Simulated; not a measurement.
# Charge state +1 of Na_i (8-fold void) in NaCl (Fm-3m)

How does the lattice of NaCl (Fm-3m) respond to Na_i (8-fold void) at charge +1, and which states lie at the filling edge? The model is a cell of 54 host atoms with 1 Na put in.

Calculated with an electronic-structure code; plane-wave PAW DFT, PBEsol; relaxation and single points of a defect supercell at fixed charge in a uniform background.

### Step 1. Set-up

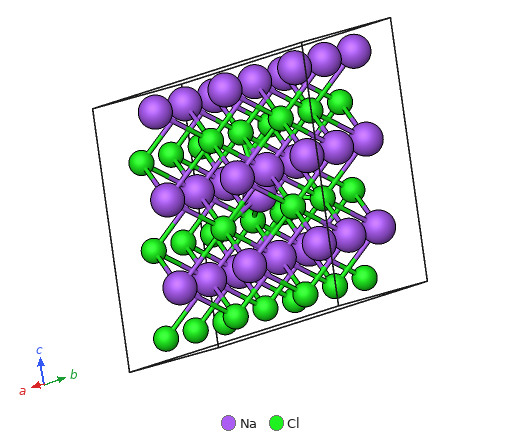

The starting structure, seen slightly off an axis (sodium purple, chlorine green). Bonds to atoms that aren't drawn are left out.

The cell holds 55 atoms: 28 Na and 27 Cl. Its edges and angles: a = 11.883 Å, b = 11.883 Å, c = 11.883 Å, α = 60.0°, β = 60.0°, γ = 60.0°. It derives from NaCl (space group Fm-3m). Nearest the centre at fractional (0.250, 0.250, 0.917): Na55 at 0.00 Å, Na25 at 2.43 Å, Cl2 at 2.43 Å, Na19 at 2.43 Å, Na7 at 2.43 Å, Cl12 at 2.43 Å, Cl24 at 2.43 Å, Na29 at 2.43 Å. The cell carries charge +1.

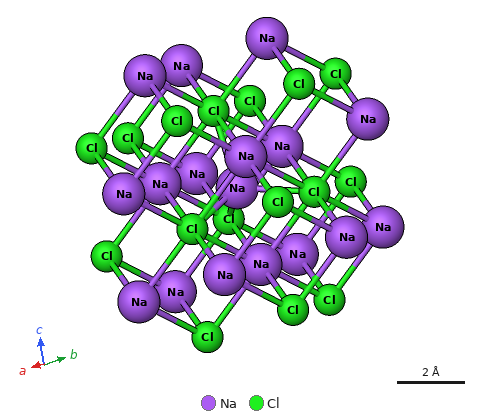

The atoms within 5 Å of the centre.

The host's dielectric constants go in as inputs: 2.56 for the electrons alone, 6.02 with the ions, from a response run on this crystal (DFPT, PBEsol) at that run's own cell.

The cell's shortest repeat is 11.9 Å.

### Step 2. Relaxation, PBEsol

Each atom starts 0.05 Å or so off its site in a random direction: a symmetric start keeps its symmetry, and would miss off-centre moves and Jahn–Teller distortions. Forces are taken at one point at (¼, ¼, ¼). The cell holds 1 electron fewer than the neutral one, with a uniform background that keeps it neutral on the whole.

Contents of qp1.relax/input.yaml:

```yaml
crystal:
  lattice:
    - [0.0, 8.4028819, 8.4028819]
    - [8.4028819, 0.0, 8.4028819]
    - [8.4028819, 8.4028819, 0.0]
  atoms:
    - { symbol: Na, position: [0.0, 0.0, 0.0] }
    - { symbol: Cl, position: [0.16666667, 0.16666667, 0.16666667] }
    - { symbol: Na, position: [0.0, 0.0, 0.33333333] }
    - { symbol: Cl, position: [0.16666667, 0.16666667, 0.5] }
    - { symbol: Na, position: [0.0, 0.0, 0.66666667] }
    - { symbol: Cl, position: [0.16666667, 0.16666667, 0.83333333] }
    - { symbol: Na, position: [0.0, 0.33333333, 0.0] }
    - { symbol: Cl, position: [0.16666667, 0.5, 0.16666667] }
    - { symbol: Na, position: [0.0, 0.33333333, 0.33333333] }
    - { symbol: Cl, position: [0.16666667, 0.5, 0.5] }
    - { symbol: Na, position: [0.0, 0.33333333, 0.66666667] }
    - { symbol: Cl, position: [0.16666667, 0.5, 0.83333333] }
    - { symbol: Na, position: [0.0, 0.66666667, 0.0] }
    - { symbol: Cl, position: [0.16666667, 0.83333333, 0.16666667] }
    - { symbol: Na, position: [0.0, 0.66666667, 0.33333333] }
    - { symbol: Cl, position: [0.16666667, 0.83333333, 0.5] }
    - { symbol: Na, position: [0.0, 0.66666667, 0.66666667] }
    - { symbol: Cl, position: [0.16666667, 0.83333333, 0.83333333] }
    - { symbol: Na, position: [0.33333333, 0.0, 0.0] }
    - { symbol: Cl, position: [0.5, 0.16666667, 0.16666667] }
    - { symbol: Na, position: [0.33333333, 0.0, 0.33333333] }
    - { symbol: Cl, position: [0.5, 0.16666667, 0.5] }
    - { symbol: Na, position: [0.33333333, 0.0, 0.66666667] }
    - { symbol: Cl, position: [0.5, 0.16666667, 0.83333333] }
    - { symbol: Na, position: [0.33333333, 0.33333333, 0.0] }
    - { symbol: Cl, position: [0.5, 0.5, 0.16666667] }
    - { symbol: Na, position: [0.33333333, 0.33333333, 0.33333333] }
    - { symbol: Cl, position: [0.5, 0.5, 0.5] }
    - { symbol: Na, position: [0.33333333, 0.33333333, 0.66666667] }
    - { symbol: Cl, position: [0.5, 0.5, 0.83333333] }
    - { symbol: Na, position: [0.33333333, 0.66666667, 0.0] }
    - { symbol: Cl, position: [0.5, 0.83333333, 0.16666667] }
    - { symbol: Na, position: [0.33333333, 0.66666667, 0.33333333] }
    - { symbol: Cl, position: [0.5, 0.83333333, 0.5] }
    - { symbol: Na, position: [0.33333333, 0.66666667, 0.66666667] }
    - { symbol: Cl, position: [0.5, 0.83333333, 0.83333333] }
    - { symbol: Na, position: [0.66666667, 0.0, 0.0] }
    - { symbol: Cl, position: [0.83333333, 0.16666667, 0.16666667] }
    - { symbol: Na, position: [0.66666667, 0.0, 0.33333333] }
    - { symbol: Cl, position: [0.83333333, 0.16666667, 0.5] }
    - { symbol: Na, position: [0.66666667, 0.0, 0.66666667] }
    - { symbol: Cl, position: [0.83333333, 0.16666667, 0.83333333] }
    - { symbol: Na, position: [0.66666667, 0.33333333, 0.0] }
    - { symbol: Cl, position: [0.83333333, 0.5, 0.16666667] }
    - { symbol: Na, position: [0.66666667, 0.33333333, 0.33333333] }
    - { symbol: Cl, position: [0.83333333, 0.5, 0.5] }
    - { symbol: Na, position: [0.66666667, 0.33333333, 0.66666667] }
    - { symbol: Cl, position: [0.83333333, 0.5, 0.83333333] }
    - { symbol: Na, position: [0.66666667, 0.66666667, 0.0] }
    - { symbol: Cl, position: [0.83333333, 0.83333333, 0.16666667] }
    - { symbol: Na, position: [0.66666667, 0.66666667, 0.33333333] }
    - { symbol: Cl, position: [0.83333333, 0.83333333, 0.5] }
    - { symbol: Na, position: [0.66666667, 0.66666667, 0.66666667] }
    - { symbol: Cl, position: [0.83333333, 0.83333333, 0.83333333] }
    - { symbol: Na, position: [0.25, 0.25, 0.916667] }
  host:
    repeats: [3, 3, 3]
    atoms:
      - { symbol: Na, position: [0.0, 0.0, 0.0] }
      - { symbol: Cl, position: [0.5, 0.5, 0.5] }
total_charge: 1
basis:
  ecutwfc: 420
  xc_grid: 2
hamiltonian:
  xc: pbesol
  pseudopotentials: { kind: paw, paw: { folder: soft_1 }, xc_functional: pbe }
kpoints:
  mp_grid: { grid: [1, 1, 1], shift: [0.25, 0.25, 0.25] }
scf:
  occupations: { method: fixed }
  max_iter: 80
output:
  forces: true
  charged_corrections:
    epsilon: 2.56
    static_epsilon: 6.02
    defect_position: [0.25, 0.25, 0.916667]
relax:
  f_tol: 0.02
  max_steps: 80
  random_displacement: { amplitude: 0.05, seed: 8464 }
checkpoint:
  write: "../qp1.relax.run"
  compress: false
  write_wavefunctions: true
  write_every: 100000
```

Launch:

```sh
$ dft run input.yaml --threads 4 --pin off --max-ram 7536MiB --backend cpu --events-out ev --progress --plain --runs-dir out
```

Numbers of over 12 decimals in the logs are rounded to 6 here.

The log of the run:

```text
[... repeated set-up lines and file paths are left out, and long positions are rounded to six places ...]
Engine: dft, aarch64-unknown-linux-gnu
Pseudopotentials: kind: paw
Pseudopotential: Na, paw, valence charge 9, recommended cutoff 420 eV (normal), soft_1/Na.paw
Pseudopotential: Cl, paw, valence charge 7, recommended cutoff 420 eV (normal), soft_1/Cl.paw
Functional definition: PBEsol
  exchange = pbesol_x
  correlation = pbesol_c
Crystal: 55 atoms, lattice volume = 1186.628 Å³
Basis set: ecut = 420 eV, 23289 PW (Γ), exchange–correlation on 160×160×160 points (8 copies of the dense FFT grid, shifted against one another)
Bands: 275, of which v1, the nominal top of the filled ones, is band 220 counted from 1 (219 counted from 0)
Symmetry: 1 space group operations
k-points: 1
Non-local potential: Na, projectors of the file, l = 0: 3, l = 1: 2, l = 2: 1
Non-local potential: Cl, projectors of the file, l = 0: 2, l = 1: 2, l = 2: 1
PAW form: soft (Blöchl's): semilocal exchange-correlation on the pseudo side does not see the compensation charge
PAW frozen core: Na, regenerated for the run's functional, and the local potential with it (the file was generated under x = pbe(κ = 0.804, μ = 0.219515), c = pbe(β = 0.066725))
PAW frozen core: Cl, regenerated for the run's functional, and the local potential with it (the file was generated under x = pbe(κ = 0.804, μ = 0.219515), c = pbe(β = 0.066725))
PAW one-centre angular grid: Na, 110 points (default); XC on 64 Gauss nodes
PAW one-centre angular grid: Cl, 110 points (default); XC on 64 Gauss nodes
Initial density: superposition of atomic densities (chi_scale 0.1, normalization cell, long waves kept (reshape's long-wave potential 0.25 eV rms))
Initial wavefunctions: pseudopotential atomic-orbital guess
Functional: x = pbesol(κ = 0.804, μ = 0.123457), c = pbesol(β = 0.046)
SCF iter   1: F=—  HF=-70096.978324 eV  |F-HF|=—  |Δ(HF+E_count)|=         —  Δρ=7.88e-2  dr2=6.40e1  ethr=3.10e-3  ⟨swp⟩=5.0  Hψ=797  notcnv=0  defer=53
preconditioner: auto → Resta (q_TF=auto, 2.312 Å⁻¹)  ε∞=2.9  [insulator: Δε(μ)=3.569 eV  Ē_g=11.361 eV  n_scr=258 (ndim 8)  ℏωp=15.8 eV  f_vac=0.000  ε∞_Penn≈2.9]
SCF iter   2: F=—  HF=-70070.091103 eV  |F-HF|=—  |Δ(HF+E_count)|=    2.69e1  Δρ=2.49e-2  dr2=9.22e0  ethr=3.10e-3  ⟨swp⟩=3.0  Hψ=526  notcnv=0  defer=52
SCF iter   3: F=—  HF=-70066.402938 eV  |F-HF|=—  |Δ(HF+E_count)|=    3.69e0  Δρ=7.77e-3  dr2=9.78e-1  ethr=2.10e-3  ⟨swp⟩=3.0  Hψ=490  notcnv=0  defer=53
SCF iter   4: F=—  HF=-70066.125389 eV  |F-HF|=—  |Δ(HF+E_count)|=   2.78e-1  Δρ=1.21e-3  dr2=2.28e-2  ethr=2.22e-4  ⟨swp⟩=4.0  Hψ=427  notcnv=0  defer=53
SCF iter   5: F=—  HF=-70066.136976 eV  |F-HF|=—  |Δ(HF+E_count)|=   1.16e-2  Δρ=5.77e-4  dr2=2.37e-3  ethr=5.19e-6  ⟨swp⟩=2.0  Hψ=448  notcnv=0  defer=53
SCF iter   6: F=—  HF=-70066.138997 eV  |F-HF|=—  |Δ(HF+E_count)|=   2.02e-3  Δρ=9.06e-5  dr2=9.66e-5  ethr=5.38e-7  ⟨swp⟩=2.0  Hψ=497  notcnv=0  defer=53
SCF iter   7: F=—  HF=-70066.139139 eV  |F-HF|=—  |Δ(HF+E_count)|=   1.42e-4  Δρ=3.18e-5  dr2=1.39e-5  ethr=2.27e-9  ⟨swp⟩=5.0  Hψ=988  notcnv=0
SCF iter   8: F=-70066.139145 eV  HF=-70066.139144 eV  |F-HF|=3.05e-7  |Δ(HF+E_count)|=   5.14e-6  Δρ=8.06e-6  dr2=4.89e-7  ethr=2.27e-9  ⟨swp⟩=4.0  Hψ=827  notcnv=0
SCF 1 converged in 8 iterations: F = -70066.139145 eV  dr2 = 4.89e-7
  greatest PAW one-centre occupation: 0.999 electrons in one spin orbital (limit 2), on the Na atom at site 54 (counted from 0), in its partial waves of l = 0
relax step   1: F+E_penalty+E_count = -70066.13914473 eV  Δ(F+E_penalty+E_count) = +0.000e0 eV  max|allowed force component| = 8.869e-1 eV/Å  Δτ_max = 0.0000 Å  (8 SCF iters, dr2 threshold 1.00e-5 eV, accepted)
[... the SCF cycles and remarks between the steps are left out from here to the last step ...]
relax step   2: F+E_penalty+E_count = -70066.95588191 eV  Δ(F+E_penalty+E_count) = -8.167e-1 eV  max|allowed force component| = 4.564e-1 eV/Å  Δτ_max = 0.1458 Å  (5 SCF iters, dr2 threshold 4.92e-5 eV, accepted)
relax step   3: F+E_penalty+E_count = -70067.37269602 eV  Δ(F+E_penalty+E_count) = -4.168e-1 eV  max|allowed force component| = 1.158e-1 eV/Å  Δτ_max = 0.2000 Å  (6 SCF iters, dr2 threshold 1.30e-5 eV, accepted)
relax step   4: F+E_penalty+E_count = -70067.40300829 eV  Δ(F+E_penalty+E_count) = -3.031e-2 eV  max|allowed force component| = 2.548e-2 eV/Å  Δτ_max = 0.0947 Å  (6 SCF iters, dr2 threshold 8.64e-7 eV, accepted)
SCF iter   1: F=—  HF=-70067.404903 eV  |F-HF|=—  |Δ(HF+E_count)|=         —  Δρ=6.60e-4  dr2=3.60e-3  ethr=9.70e-6  ⟨swp⟩=5.0  Hψ=593  notcnv=0  defer=53
SCF iter   2: F=—  HF=-70067.403596 eV  |F-HF|=—  |Δ(HF+E_count)|=   1.31e-3  Δρ=3.27e-4  dr2=7.91e-4  ethr=8.18e-7  ⟨swp⟩=2.0  Hψ=485  notcnv=0  defer=53
SCF iter   3: F=—  HF=-70067.403243 eV  |F-HF|=—  |Δ(HF+E_count)|=   3.53e-4  Δρ=2.52e-5  dr2=7.59e-6  ethr=1.80e-7  ⟨swp⟩=2.0  Hψ=450  notcnv=0  defer=53
SCF iter   4: F=—  HF=-70067.404093 eV  |F-HF|=—  |Δ(HF+E_count)|=   8.50e-4  Δρ=6.28e-6  dr2=4.17e-7  ethr=1.72e-9  ⟨swp⟩=2.0  Hψ=449  notcnv=0  defer=46
SCF iter   5: F=-70067.404093 eV  HF=-70067.404093 eV  |F-HF|=5.25e-9  |Δ(HF+E_count)|=   1.57e-7  Δρ=1.51e-6  dr2=2.75e-8  ethr=2.27e-11  ⟨swp⟩=5.0  Hψ=927  notcnv=0
SCF 5 converged in 5 iterations: F = -70067.404093 eV  dr2 = 2.75e-8
relax step   5: F+E_penalty+E_count = -70067.40409320 eV  Δ(F+E_penalty+E_count) = -1.085e-3 eV  max|allowed force component| = 1.688e-2 eV/Å  Δτ_max = 0.0146 Å  (5 SCF iters, accepted)
NSCF: frozen V_eff on 1 k-points
the band table was solved once a step of the walk had ended and its energy, with any forces and stress, was formed, with the checks that follow a solve (1306 applications of the Hamiltonian). They found nothing against the state; [...]
SCF converged after 5 iterations
Free energy (F): -70067.404093 eV
Harris-Foulkes:  -70067.404093 eV  (|F-HF|=5.25e-9)
Internal energy: -70067.404093 eV  (E = F + TS)
E sigma→0 (E₀):  -70067.404093 eV
Fermi energy:    1.276959 eV
--- Per-component energies (eV) ---
  E_band       = -6431.863066
  E_kinetic    = 7315.500222
  E_local      = -46401.786797  (includes V_loc(G=0)·N_el)
  E_nonlocal   = 8659.477564
  E_hartree    = 15643.618856
  E_xc         = -3906.999576
  E_vxc        = -4471.604441  (∫ρ·V_xc dr)
  E_paw        = -25263.200343  (= ΣΔE_a)
  E_vpaw       = -2820.690509  (= ΣTr[D̂ρ^β])
  E_aug_tail   = 0.003618  (compensation charges beyond the density's cutoff)
  E_ewald      = -26117.666733
  E_core_change = 3.649096  (= ΣΔE_core)
  E_smearing   = -0.000000  (= −TS)
  E_closure    = -0.000000  (closes the sum)
  E_deformation_potential = 10.403806  (in the stress; not in F)
  Σ components = -70067.404093   (vs F -70067.404093, Δ=0.00e0)
--- Forces (eV/Å), atoms counted from 1 ---
  atom   1  Na     0.00013264    -0.00009204    -0.00066010
  atom   2  Cl    -0.01479453    -0.01451590     0.01469019
  [... 3 atoms left out ...]
  atom   6  Cl     0.01651137     0.01687722     0.01643695
  atom   7  Na    -0.00200013     0.00169439     0.00218605
  [... 4 atoms left out ...]
  atom  12  Cl    -0.01057924     0.01066183    -0.01066467
  [... 6 atoms left out ...]
  atom  19  Na     0.00084461    -0.00153222     0.00099376
  atom  20  Cl     0.00068565     0.00082874     0.00066413
  [... 3 atoms left out ...]
  atom  24  Cl     0.01343747    -0.01309887    -0.01335627
  atom  25  Na    -0.00192191    -0.00241062    -0.00208058
  [... 3 atoms left out ...]
  atom  29  Na     0.00209643     0.00174025    -0.00211742
  [... 25 atoms left out ...]
  atom  55  Na    -0.00237888     0.00133845    -0.00406471
  max |Σ_I F_I| component: 1.14e-5 eV/Å
--- Charged-cell corrections in eV (Makov–Payne, q = +1.000 e, ε = 6.020) ---
  F (periodic)     = -70067.404093  (uncorrected; the corrections below are reported, never added to it)
  E_corr1          = +0.326282  (monopole, q²α_M/2εL)
  F Makov-Payne    = -70067.077811  (F + E_corr1; no measured alignment; for a localised charge, not one spread in a band: unchecked)
  no potential alignment in this run, which stands beside a crystal: run the host's input off dft write-host-input, and read the two finished runs by dft place-levels (neither reads a slab, a wire or a sheet, whose cell leaves a vacuum)
--- Band table (eV) ---
  k-point 0: bands = ["-48.0400", "-47.6996", "-47.6995", "-47.6992", [... 267 left out ...] "11.1422", "11.1423", "11.1665", "11.2654"]
--- Relaxed structure (5 steps of the walk, 5 accepted, 0 SCFs on fresh bases) ---
  F+E_penalty+E_count = -70067.40409320 eV   max|allowed force component| = 1.688e-2 eV/Å
  atoms:
    - { symbol: Na, position: [-0.003039, -0.003692, 0.001697] }
    - { symbol: Cl, position: [0.164201, 0.163567, 0.174341] }
    [... 3 atoms left out ...]
    - { symbol: Cl, position: [0.164030, 0.163449, 0.830837] }
    - { symbol: Na, position: [-0.043904, 0.347353, 0.014804] }
    [... 4 atoms left out ...]
    - { symbol: Cl, position: [0.164253, 0.506820, 0.831005] }
    [... 6 atoms left out ...]
    - { symbol: Na, position: [0.347992, -0.044407, 0.014776] }
    - { symbol: Cl, position: [0.503211, 0.162461, 0.169986] }
    [... 3 atoms left out ...]
    - { symbol: Cl, position: [0.507478, 0.163595, 0.831008] }
    - { symbol: Na, position: [0.348037, 0.347353, 0.014785] }
    [... 3 atoms left out ...]
    - { symbol: Na, position: [0.348025, 0.347379, 0.622893] }
    [... 25 atoms left out ...]
    - { symbol: Na, position: [0.249939, 0.249410, 0.916759] }
```

Wall time 51 s (4 threads of Arm Neoverse V2, shared host); peak memory 2 GiB; 3.2 min of CPU time.

Step by step:

```csv
step,energy less that of the first step (eV),largest force component (eV/Å)
1,0.0000,0.8869
2,-0.8167,0.4564
3,-1.2336,0.1158
4,-1.2639,0.0255
5,-1.2649,0.0169
```

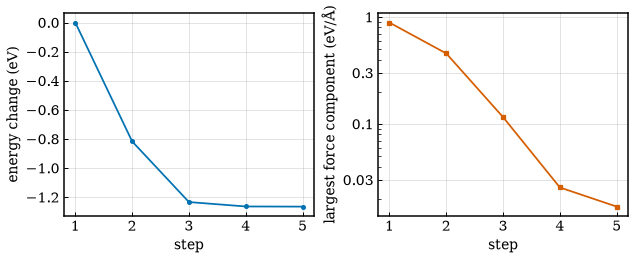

Energy and largest force along the relaxation.

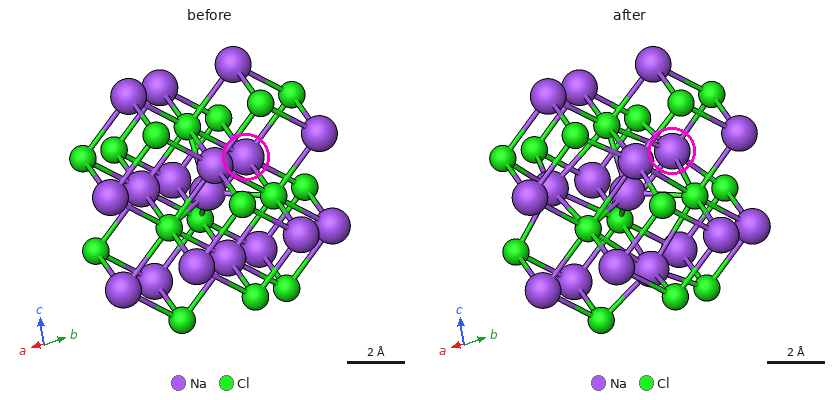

Before and after: the atoms that start within 5 Å of the centre. Na7, which moves most, is ringed if it is among them.

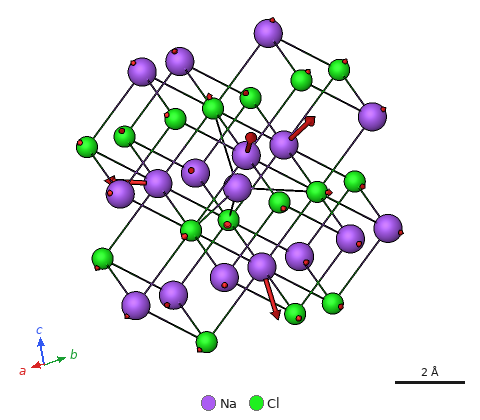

Displacements in the relaxation from the typed sites near the centre, exaggerated, the mean shift taken out; the longest in the cell stands for 0.43 Å.

The atoms that moved most (Å, from the sites as typed, ahead of the random displacement, the mean shift of all atoms taken out):

```csv
atom,dx,dy,dz,length
Na7,0.246,-0.246,-0.246,0.426
Na25,0.246,0.246,0.246,0.426
Na29,-0.246,-0.246,0.246,0.426
Na19,-0.245,0.246,-0.245,0.425
Cl6,-0.044,-0.045,-0.044,0.077
Cl2,0.042,0.042,-0.042,0.073
Cl24,-0.042,0.042,0.042,0.072
Cl12,0.042,-0.041,0.042,0.072
```

The largest force component ends at 0.0169 eV/Å, within the tolerance of 0.02 eV/Å. The energy fell by 1.26 eV, counted from the randomly displaced start.

Neighbours of Na55 at the end:

```csv
atom,distance (Å)
Cl12,2.498
Cl24,2.499
Cl2,2.499
Cl6,2.501
Na19,2.851
Na7,2.851
Na29,2.851
Na25,2.853
```

(Part 1 of 2 ends here.)

[Logs are printed without paths, hosts, clocks, repeated set-up lines and the standing remarks that a program may print on its own settings, such as how far it seeks lower states.]

[Hosts, paths, dates, database ids (printed as entryN), source tags and the programs' standing remarks are cut or masked in the printed files.]

[A defect's name tells the site on which it was built; relaxed atoms can leave that site.]

[For some hosts the program warned that the k-mesh of the response run may be too coarse for force constants and the static dielectric constant; such warnings are not shown here.]
